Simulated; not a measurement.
## Run report: InMo₁₇S₃₆ (charge −1), single-point calculation (part 1 of 2)

InMo₁₇S₃₆ (defect cell, 54 atoms in the cell, total charge −1), computed with DFT PBE, scalar-relativistic, plane waves, PAW, spin-polarised.

The structure derives from a Materials Project entry.

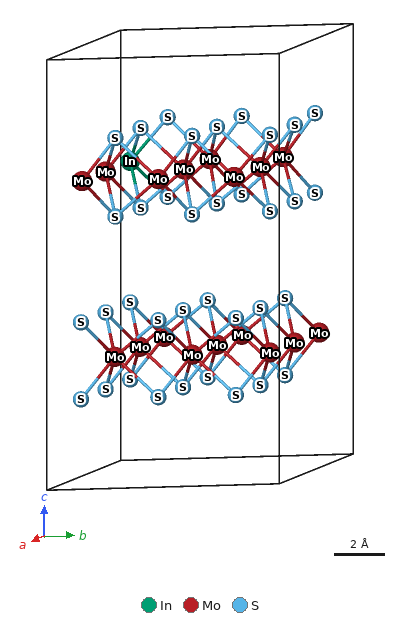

*The structure as given in the input (ball-and-stick view of the cell of the calculation, with the vacuum cut short, seen slightly off an axis). An atom can appear more than once, as a periodic image.*

Near neighbours in the periodic cell (some may lie outside the picture): In has 6 S at 2.58 to 2.59 Å; Mo has 6 S at 2.38 to 2.43 Å; S has 1 In at 2.58 to 2.59 Å and 2 Mo at 2.43 Å; S has 3 Mo at 2.38 to 2.42 Å.

## The input
```yaml
crystal:
  lattice:
    - [9.553624, 0.0, 0.0]
    - [-4.776812, 8.273681, 0.0]
    - [0.0, 0.0, 21.670535]
  atoms:
    - { symbol: In, position: [0.2223353556, 0.1114033511, 0.1684656306], spin: 0.2 }
    - { symbol: Mo, position: [0.219700896, 0.4520659064, 0.1684265669], spin: 0.06 }
    - { symbol: Mo, position: [0.2196179592, 0.768199275, 0.1683630581], spin: 0.06 }
    - { symbol: Mo, position: [0.5656179998, 0.1142037932, 0.1685183999], spin: 0.06 }
    - { symbol: Mo, position: [0.56559768, 0.452031112, 0.1685383768], spin: 0.06 }
    - { symbol: Mo, position: [0.5556916954, 0.778156501, 0.1684049813] }
    - { symbol: Mo, position: [0.8817797066, 0.1141779059, 0.1683463257], spin: 0.06 }
    - { symbol: Mo, position: [0.8890124196, 0.4448463181, 0.1684404727] }
    - { symbol: Mo, position: [0.8818115977, 0.7681796644, 0.1683318192], spin: 0.06 }
    - { symbol: Mo, position: [0.111220183, 0.2224309848, 0.8319307949] }
    - { symbol: Mo, position: [0.1112320116, 0.5557716611, 0.8319070634] }
    - { symbol: Mo, position: [0.1112230291, 0.8891046849, 0.8319318413] }
    - { symbol: Mo, position: [0.444551035, 0.2224297126, 0.8319289625] }
    - { symbol: Mo, position: [0.4445508144, 0.555762099, 0.831901159] }
    - { symbol: Mo, position: [0.4445544387, 0.8891054529, 0.8319015486] }
    - { symbol: Mo, position: [0.7778811519, 0.2224203944, 0.8319066223] }
    - { symbol: Mo, position: [0.7778823962, 0.5557718216, 0.8319061624] }
    - { symbol: Mo, position: [0.7778923616, 0.8891059158, 0.8319021888] }
    - { symbol: S, position: [0.1003435342, 0.2334947384, 0.2429042594], spin: 0.2 }
    - { symbol: S, position: [0.1092509917, 0.5549967412, 0.2420074874] }
    - { symbol: S, position: [0.1003641293, 0.8674877387, 0.2428856131], spin: 0.2 }
    - { symbol: S, position: [0.4665962823, 0.2335930082, 0.2430909919], spin: 0.2 }
    - { symbol: S, position: [0.4440438915, 0.5549587739, 0.240197172] }
    - { symbol: S, position: [0.4439573744, 0.8897051719, 0.2401500958] }
    - { symbol: S, position: [0.7790847242, 0.2246065054, 0.242028734] }
    - { symbol: S, position: [0.7791276411, 0.5551107828, 0.2420432507] }
    - { symbol: S, position: [0.7791064082, 0.8898108362, 0.2400679554] }
    - { symbol: S, position: [0.2223343211, 0.1113254556, 0.9040589756] }
    - { symbol: S, position: [0.2223516413, 0.4446795776, 0.9040309645] }
    - { symbol: S, position: [0.2223548585, 0.7779850657, 0.9040306507] }
    - { symbol: S, position: [0.5556720971, 0.1113050537, 0.9040305094] }
    - { symbol: S, position: [0.5556694776, 0.4446774052, 0.9040287349] }
    - { symbol: S, position: [0.5556648111, 0.7779898636, 0.9040195572] }
    - { symbol: S, position: [0.8889730018, 0.1113051826, 0.9040315851] }
    - { symbol: S, position: [0.8889980923, 0.4446544367, 0.9040199013] }
    - { symbol: S, position: [0.8889713066, 0.7779837493, 0.9040309446] }
    - { symbol: S, position: [0.1003504963, 0.2334985607, 0.0938696939], spin: 0.2 }
    - { symbol: S, position: [0.1091748327, 0.5548272727, 0.0948155663] }
    - { symbol: S, position: [0.1002874013, 0.867341259, 0.0937903061], spin: 0.2 }
    - { symbol: S, position: [0.4661323723, 0.2333777799, 0.0940318937], spin: 0.2 }
    - { symbol: S, position: [0.4440656759, 0.5547523008, 0.0967385703] }
    - { symbol: S, position: [0.4440523215, 0.8898828699, 0.0967110498] }
    - { symbol: S, position: [0.7787359413, 0.2246351289, 0.0948386621] }
    - { symbol: S, position: [0.7786962546, 0.5546638621, 0.0948360156] }
    - { symbol: S, position: [0.7789402147, 0.8897360608, 0.0966264631] }
    - { symbol: S, position: [0.2223285661, 0.111320598, 0.7598169236] }
    - { symbol: S, position: [0.2223173283, 0.4446293665, 0.7597968842] }
    - { symbol: S, position: [0.2223202276, 0.7780021576, 0.7597981573] }
    - { symbol: S, position: [0.5556556295, 0.1113339602, 0.7597957485] }
    - { symbol: S, position: [0.5556524947, 0.4446306914, 0.7597956936] }
    - { symbol: S, position: [0.5556665007, 0.7779914103, 0.7597871584] }
    - { symbol: S, position: [0.8890222697, 0.1113351256, 0.7597967216] }
    - { symbol: S, position: [0.8889992608, 0.4446533665, 0.7597942539] }
    - { symbol: S, position: [0.8890239976, 0.7780043889, 0.7597980631] }
magnetization:
  spin_polarized: true
total_charge: -1
basis:
  ecutwfc: 420
  fft_grid_basis: typed
kpoints:
  mp_grid: { grid: [3, 3, 1] }
hamiltonian:
  xc: pbe
  pseudopotentials: { kind: paw }
scf:
  occupations: { method: gaussian, width: 0.05 }
output:
  forces: true
  stress: false
  eigenvalues: true
  bader: true
  write_density: true
  volumetric_format: npy
  populations: true
```

Command:
```bash
dft run input.yaml --threads 8 --pin off --max-ram 16384MiB --backend cpu --events-out ev --progress --plain --runs-dir out
```

## What the program printed
```
Engine: dft, aarch64-unknown-linux-gnu
Pseudopotentials: kind: paw
Pseudopotential: In, paw, valence charge 13, recommended cutoff 420 eV (normal), In.paw
Pseudopotential: Mo, paw, valence charge 14, recommended cutoff 420 eV (normal), Mo.paw
Pseudopotential: S, paw, valence charge 6, recommended cutoff 420 eV (normal), S.paw
Functional definition: PBE
  parameter kappa = 0.804
  parameter beta = 0.06672455060314922
  exchange = pbe_x(kappa = kappa, mu = beta*pi^2/3)
  correlation = pbe_c(beta = beta)
Crystal: 54 atoms, lattice volume = 1712.918 Å³
Basis set: ecut = 420 eV, 33385 PW (Γ), exchange–correlation on 128×128×300 points (8 copies of the dense FFT grid, shifted against one another)
Bands: 289, of which v1, the nominal top of the filled ones, is band 234 counted from 1 (233 counted from 0)
Symmetry: 1 space group operations
Space group: P1 (ITA 1), of the structure as read, at distance tolerance 1.2e-4 Å
Magnetic group: BNS 1.1 (UNI 1), of the structure as read, at distance tolerance 1.2e-4 Å
k-points: 5 of 9 (time reversal used)
Non-local potential: In, projectors of the file, l = 0: 2, l = 1: 2, l = 2: 2, l = 3: 2
Non-local potential: Mo, projectors of the file, l = 0: 3, l = 1: 2, l = 2: 2, l = 3: 1
Non-local potential: S, projectors of the file, l = 0: 2, l = 1: 2, l = 2: 2
PAW form: soft (Blöchl's): semilocal exchange-correlation on the pseudo side does not see the compensation charge
PAW one-centre angular grid: In, 590 points (default); XC on 64 Gauss nodes
PAW one-centre angular grid: Mo, 590 points (default); XC on 64 Gauss nodes
PAW one-centre angular grid: S, 110 points (default); XC on 64 Gauss nodes
Starting moments: Σ|m| = 1.76 μB on 13 of 54 sites
Initial wavefunctions: pseudopotential atomic-orbital guess
Functional: x = pbe(κ = 0.804, μ = 0.2195149727645171), c = pbe(β = 0.06672455060314922)
SCF iter   1: F=—  HF=-122386.047090 eV  |F-HF|=—  |Δ(HF+E_count)|=         —  Δρ=3.35e-2 (↑3.34e-2 ↓3.35e-2)  dr2=1.31e2  dr2_m=4.56e-2  M=0.149 μB ∫|m|=0.212 μB  β_m=0.30  ethr=3.10e-3  ⟨swp⟩=8.2  Hψ=14050  notcnv=0
Mixer restart at iter 1: flushing history
preconditioner: auto → Resta (q_TF=auto, 2.198 Å⁻¹)  ε∞=4.5  [insulator: Δε(μ)=0.200 eV  Ē_g=8.715 eV  σ=0.050 eV  W_gap=0.65  n_scr=332 (ndim 8)  ℏωp=16.3 eV  f_vac=0.395  D(μ)=9.04/eV (n_scr^D=36)  ε∞_Penn≈4.5  vacuum switching on, ρ_ref=5.5e-3 e/Å³]
spin=Collinear: Resta preconditioning applied to the charge; magnetization (m = ρ↑ − ρ↓) channel mixes plain (no charge-response kernel on spin).
SCF iter   2: F=—  HF=-122365.264689 eV  |F-HF|=—  |Δ(HF+E_count)|=    2.08e1  Δρ=1.45e-2 (↑1.45e-2 ↓1.45e-2)  dr2=1.68e1  dr2_m=2.50e-2  M=0.059 μB ∫|m|=0.140 μB  β_m=0.36  ethr=3.10e-3  ⟨swp⟩=3.0  Hψ=5723  notcnv=0  defer=443
preconditioner: auto → LDOS  [metal: Δε(μ)=0.021 eV  Ē_g=8.123 eV  σ=0.050 eV  W_gap=0.24  n_scr=332 (ndim 8)  ℏωp=16.3 eV  f_vac=0.397  D(μ)=5.14/eV (n_scr^D=4)]
spin=Collinear: LDOS preconditioning applied to the charge; magnetization (m = ρ↑ − ρ↓) channel mixes plain (no charge-response kernel on spin).
SCF iter   3: F=—  HF=-122362.897049 eV  |F-HF|=—  |Δ(HF+E_count)|=    2.37e0  Δρ=7.23e-3 (↑7.21e-3 ↓7.23e-3)  dr2=3.52e0  dr2_m=8.28e-3  M=0.046 μB ∫|m|=0.100 μB  β_m=0.39  ethr=3.10e-3  ⟨swp⟩=2.1  Hψ=4661  notcnv=0  defer=458
SCF iter   4: F=—  HF=-122362.915124 eV  |F-HF|=—  |Δ(HF+E_count)|=   1.81e-2  Δρ=3.44e-3 (↑3.44e-3 ↓3.39e-3)  dr2=5.48e-1  dr2_m=2.25e-3  M=0.015 μB ∫|m|=0.068 μB  β_m=0.50  ethr=7.53e-4  ⟨swp⟩=2.6  Hψ=4064  notcnv=0  defer=458
SCF iter   5: F=—  HF=-122362.979571 eV  |F-HF|=—  |Δ(HF+E_count)|=   6.44e-2  Δρ=1.60e-3 (↑1.60e-3 ↓1.56e-3)  dr2=3.28e-1  dr2_m=4.22e-4  M=0.002 μB ∫|m|=0.029 μB  β_m=0.47  ethr=1.17e-4  ⟨swp⟩=2.6  Hψ=4732  notcnv=0  defer=446
SCF iter   6: F=—  HF=-122362.964745 eV  |F-HF|=—  |Δ(HF+E_count)|=   1.48e-2  Δρ=6.48e-4 (↑6.48e-4 ↓6.39e-4)  dr2=7.59e-2  dr2_m=6.59e-5  M=0.001 μB ∫|m|=0.016 μB  β_m=0.42  ethr=7.01e-5  ⟨swp⟩=2.0  Hψ=4036  notcnv=0  defer=446
SCF iter   7: F=—  HF=-122362.960799 eV  |F-HF|=—  |Δ(HF+E_count)|=   3.95e-3  Δρ=2.60e-4 (↑2.60e-4 ↓2.52e-4)  dr2=1.52e-2  dr2_m=1.64e-5  M=0.001 μB ∫|m|=0.010 μB  β_m=0.37  ethr=1.62e-5  ⟨swp⟩=2.0  Hψ=4084  notcnv=0  defer=446
SCF iter   8: F=—  HF=-122362.960777 eV  |F-HF|=—  |Δ(HF+E_count)|=   2.23e-5  Δρ=1.39e-4 (↑1.39e-4 ↓1.34e-4)  dr2=6.48e-3  dr2_m=4.64e-6  M=0.000 μB ∫|m|=0.007 μB  β_m=0.45  ethr=3.24e-6  ⟨swp⟩=2.0  Hψ=4326  notcnv=0  defer=446
SCF iter   9: F=—  HF=-122362.960887 eV  |F-HF|=—  |Δ(HF+E_count)|=   1.10e-4  Δρ=6.90e-5 (↑6.90e-5 ↓6.69e-5)  dr2=2.35e-3  dr2_m=6.07e-7  M=0.000 μB ∫|m|=0.004 μB  β_m=0.47  ethr=1.38e-6  ⟨swp⟩=1.4  Hψ=2894  notcnv=0  defer=446
SCF iter  10: F=—  HF=-122362.960775 eV  |F-HF|=—  |Δ(HF+E_count)|=   1.12e-4  Δρ=2.50e-5 (↑2.42e-5 ↓2.50e-5)  dr2=1.63e-4  dr2_m=8.06e-8  M=0.000 μB ∫|m|=0.002 μB  β_m=0.44  ethr=5.02e-7  ⟨swp⟩=1.8  Hψ=3232  notcnv=0  defer=446
SCF iter  11: F=—  HF=-122362.960768 eV  |F-HF|=—  |Δ(HF+E_count)|=   6.70e-6  Δρ=1.32e-5 (↑1.32e-5 ↓1.25e-5)  dr2=1.33e-5  dr2_m=2.24e-8  M=0.000 μB ∫|m|=0.001 μB  β_m=0.47  ethr=3.48e-8  ⟨swp⟩=2.0  Hψ=3982  notcnv=0  defer=446
SCF iter  12: F=—  HF=-122362.960779 eV  |F-HF|=—  |Δ(HF+E_count)|=   1.06e-5  Δρ=4.01e-6 (↑3.95e-6 ↓4.01e-6)  dr2=1.99e-6  dr2_m=5.42e-9  M=0.000 μB ∫|m|=0.000 μB  β_m=0.48  ethr=2.85e-9  ⟨swp⟩=2.0  Hψ=4115  notcnv=0  defer=446
SCF iter  13: F=—  HF=-122362.960779 eV  |F-HF|=—  |Δ(HF+E_count)|=   3.38e-7  Δρ=1.97e-6 (↑1.97e-6 ↓1.93e-6)  dr2=5.42e-7  dr2_m=2.49e-9  M=0.000 μB ∫|m|=0.000 μB  β_m=0.46  ethr=4.26e-10  ⟨swp⟩=2.0  Hψ=4021  notcnv=0  defer=446
SCF iter  14: F=—  HF=-122362.960779 eV  |F-HF|=—  |Δ(HF+E_count)|=   2.45e-8  Δρ=8.38e-7 (↑8.38e-7 ↓8.13e-7)  dr2=9.20e-8  dr2_m=7.53e-10  M=0.000 μB ∫|m|=0.000 μB  β_m=0.50  ethr=1.16e-10  ⟨swp⟩=2.0  Hψ=3807  notcnv=0  defer=446
SCF iter  15: F=-122362.960779 eV  HF=-122362.960779 eV  |F-HF|=3.46e-8  |Δ(HF+E_count)|=   7.57e-9  Δρ=5.11e-7 (↑5.11e-7 ↓4.80e-7)  dr2=4.48e-8  dr2_m=3.24e-10  M=0.000 μB ∫|m|=0.000 μB  ethr=1.97e-11  ⟨swp⟩=11.8  Hψ=15549  notcnv=0
SCF 1 converged in 15 iterations: F = -122362.960779 eV  dr2 = 4.48e-8
  greatest PAW one-centre occupation: 0.998 electrons in one spin orbital (limit 2), on the Mo atom at site 2 (counted from 0), in its partial waves of l = 0
```

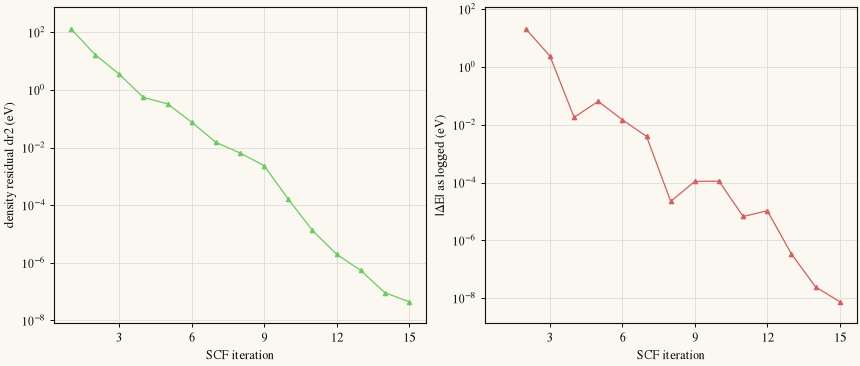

*Convergence of the self-consistent field: density residual dr2 and size of the energy change against the SCF iteration.*

The residual falls at every step.

```
WARN: the starting moments were not kept: the SCF closed with an absolute magnetisation of 1.2e-4 μB, where they sum to 1.76 μB in size (13 sites). That is at most 0.1 of that sum. Measured as dr2_m measures the in/out step, that magnetisation stands 2.2e-10 eV from none, at or under the dr2_threshold of 1.0e-7 eV: it is no larger than a step whose dr2_m would equal this threshold. The system may hold no moment; this SCF shows only that its start led to no more than that. To try another start: raise the starting moments (crystal.atoms[].spin, magnetization.per_species, magnetization.initial_magnetization, or on a non-collinear deck that types none of these the spinor_matrix: blocks that start its atoms; where the total moment is fixed, keep their sum and leave initial_magnetization as it is; typed ones take the place of any that the run laid by itself, positive ones on a crystal's lanthanoids without a Hubbard term where scf.initial_density.shell_occupations: [] is typed) or, if the notice of its spin-set hold's release reads "site moments contracting" or "site moments show no strong build", lengthen the hold (scf.mixing.spin_hold: { on: { confirm: 4 } }). Each may lead to a state that holds a moment. A second SCF, from the converged charge density, with the starting moments and any scf.initial_density.shell_occupations laid on it anew, would have followed, and was not run: the deck does not ask for one (magnetization.retry_lost_moments is false, the default). To let it run, set magnetization.retry_lost_moments: true and run the deck again, where that key's refused combinations let it; where memory then withholds it, that run's warning says so.
SCF converged after 15 iterations
Magnetization: 0.0000 μB (234.0000 up, 234.0000 down)
Absolute magnetization: 0.0001 μB (∫|ρ↑−ρ↓|, with the PAW one-centre terms)
Spin contamination: 0.0000 ħ² per cell (⟨S²⟩ above its minimum at these occupations)
Per-site moments (μB) at R_I (Å): [(-2.0576834144025988e-8, 1.065378013984969), (3.1908840680737495e-6, 0.9813750342692398), (2.903605718110658e-6, 0.9812010939841247), (2.9421778784503822e-6, 0.9812134145109586), (3.292573729899632e-6, 0.9813419165805828), (-1.3606882592833112e-5, 0.9958653595871244), (2.962115277471968e-6, 0.9812864399061411), (-1.0449635058228076e-6, 0.9986740019639179), (3.066096136175923e-6, 0.9812492608054615), (2.801509365952552e-6, 0.9953551969018054), (2.802477093502087e-6, 0.995358658070074), (2.775885109765264e-6, 0.9953548305736639), (2.784882111465473e-6, 0.9953506315501741), (2.6643538468526834e-6, 0.9953397522004123), (2.6904902611757323e-6, 0.9953356287125431), (2.8017246722678347e-6, 0.9953538607009021), (2.837738223614232e-6, 0.9953595004785462), (2.6809290847156286e-6, 0.9953355290577343), (1.616845440632221e-7, 1.000636075326252), (-7.330590427629112e-7, 0.9813535080522062), (1.4620344180768947e-7, 1.0008156404709565), (6.705287260837473e-8, 1.0007664171064126), (2.379518219876556e-7, 0.9960499803629269), (2.575472802794737e-7, 0.9960015771102928), (-7.281924545502256e-7, 0.9812134145109586), (-7.33829485218574e-7, 0.9813419165805828), (2.508791540939783e-7, 0.9958730472959484), (-5.777133270463281e-7, 0.9954390199497319), (-5.836231673822643e-7, 0.9953552720417724), (-5.84525924378703e-7, 0.9953548305736639), (-5.80638233979553e-7, 0.9953557792523199), (-5.817284208639477e-7, 0.9953506315501741), (-5.464260683910864e-7, 0.9953996880278504), (-5.828609064495782e-7, 0.9953551969018054), (-5.794026460631068e-7, 0.9953904472030944), (-5.844846922563541e-7, 0.9953572439684444), (1.1696955202794756e-7, 1.0006231100012823), (-1.0680051555662036e-6, 0.9812010939841247), (9.597429964765535e-8, 1.0007739372089859), (3.714226935279028e-8, 1.000878372675564), (-1.0428936342617704e-7, 0.9958653595871244), (-9.053946970479557e-8, 0.9959231378729596), (-1.062631808202225e-6, 0.9812864399061411), (-1.0749765990036838e-6, 0.9812492608054615), (-9.081707164922957e-8, 0.9961038280407264), (-6.193675192264795e-7, 0.9953556587297624), (-6.072918220252452e-7, 0.9953397522004123), (-6.064336732229002e-7, 0.9953365229354326), (-6.04343410697757e-7, 0.9953356287125431), (-6.064318999566883e-7, 0.9953456083466421), (-5.792227151646649e-7, 0.9953791115375098), (-6.069439047723434e-7, 0.9953355290577343), (-6.087616160245979e-7, 0.9953852617398422), (-6.070557110746617e-7, 0.9953380483546597)]
Free energy (F): -122362.960779 eV
Harris-Foulkes:  -122362.960779 eV  (|F-HF|=3.46e-8)
Internal energy: -122362.952208 eV  (E = F + TS)
E sigma→0 (E₀):  -122362.956494 eV
Entropy (-TS):   -0.008571 eV (-0.159 meV/atom)
Fermi energy:    4.589253 eV
--- Per-component energies (eV) ---
  E_band       = -5760.098608
  E_kinetic    = 11615.731255
  E_local      = -181431.731199  (includes V_loc(G=0)·N_el)
  E_nonlocal   = 3815.259159
  E_hartree    = 85164.977561
  E_xc         = -6847.316262
  E_vxc        = -7162.971573  (∫ρ·V_xc dr)
  E_paw        = -80186.026583  (= ΣΔE_a)
  E_vpaw       = -2926.371980  (= ΣTr[D̂ρ^β])
  E_aug_tail   = 0.000763  (compensation charges beyond the density's cutoff)
  E_ewald      = 45506.153099
  E_smearing   = -0.008571  (= −TS)
  E_closure    = 0.000000  (closes the sum)
  E_deformation_potential = -9.574092  (in the stress; not in F)
  Σ components = -122362.960779   (vs F -122362.960779, Δ=0.00e0)
--- Forces (eV/Å), atoms counted from 1 ---
  atom   1  In    -0.00166056     0.00197671     0.00748579
  atom   2  Mo     0.07381926    -0.11053303    -0.00345117
  atom   3  Mo    -0.05093167     0.12678327     0.00407608
  atom   4  Mo    -0.13534372    -0.01927358    -0.01088699
  atom   5  Mo    -0.07749349    -0.10615550    -0.00959523
  atom   6  Mo     0.00222850    -0.00185584    -0.00282129
  atom   7  Mo     0.13608706    -0.01418068     0.00536389
  atom   8  Mo     0.00514430    -0.00842135    -0.00463935
  atom   9  Mo     0.05016581     0.12505383     0.00413934
  atom  10  Mo    -0.00229357     0.00157824    -0.03111808
  atom  11  Mo     0.00205459     0.00123257    -0.03166060
  atom  12  Mo    -0.00006428    -0.00297944    -0.03125904
  atom  13  Mo     0.00227682     0.00162989    -0.03114185
  atom  14  Mo     0.00012680    -0.00182700    -0.03369751
  atom  15  Mo    -0.00166619     0.00062208    -0.03358335
  atom  16  Mo     0.00001115    -0.00194183    -0.03170618
  atom  17  Mo    -0.00213076     0.00126265    -0.03171838
  atom  18  Mo     0.00169680     0.00056840    -0.03361838
  atom  19  S      0.03739560    -0.02388843    -0.03083405
  atom  20  S      0.01280956     0.00367208    -0.07430775
  atom  21  S     -0.00072270     0.04149217    -0.03311252
  atom  22  S     -0.04569037    -0.02585046    -0.03631659
  atom  23  S      0.00032658     0.03000494    -0.03162961
  atom  24  S      0.02761051    -0.01508883    -0.02941402
  atom  25  S     -0.00249288    -0.01025573    -0.07338911
  atom  26  S     -0.01408753     0.00276799    -0.07539486
  atom  27  S     -0.02993420    -0.01449130    -0.02817410
  atom  28  S     -0.00000236    -0.00012620    -0.00452319
  atom  29  S     -0.00062840    -0.00168060    -0.00479003
  atom  30  S     -0.00197236     0.00029735    -0.00462413
  atom  31  S     -0.00132881     0.00130064    -0.00477246
  atom  32  S      0.00056499    -0.00160724    -0.00461782
  atom  33  S      0.00001855    -0.00009662    -0.00558607
  atom  34  S      0.00133738     0.00129657    -0.00474625
  atom  35  S     -0.00004537     0.00008937    -0.00311411
  atom  36  S      0.00197577     0.00029814    -0.00474483
  atom  37  S      0.04469845    -0.02383346     0.02693285
  atom  38  S      0.01140357     0.00602609     0.07524297
  atom  39  S     -0.00011705     0.05287155     0.03180832
  atom  40  S     -0.03621270    -0.02046039     0.02322927
  atom  41  S     -0.00083427     0.03322696     0.03008649
  atom  42  S      0.02899084    -0.01401559     0.03056588
  atom  43  S      0.00468625    -0.01279697     0.07529885
  atom  44  S     -0.01119970     0.01078187     0.07569374
  atom  45  S     -0.02860574    -0.01358493     0.03280017
  atom  46  S      0.00009914    -0.00000190     0.03828902
```

Timing: the run behind this (54 atoms in its input) took 5.8 min on 8 threads of Arm Neoverse V1, with a peak memory of 11 GiB. The host was shared, so the time is rough. The program was a development build.
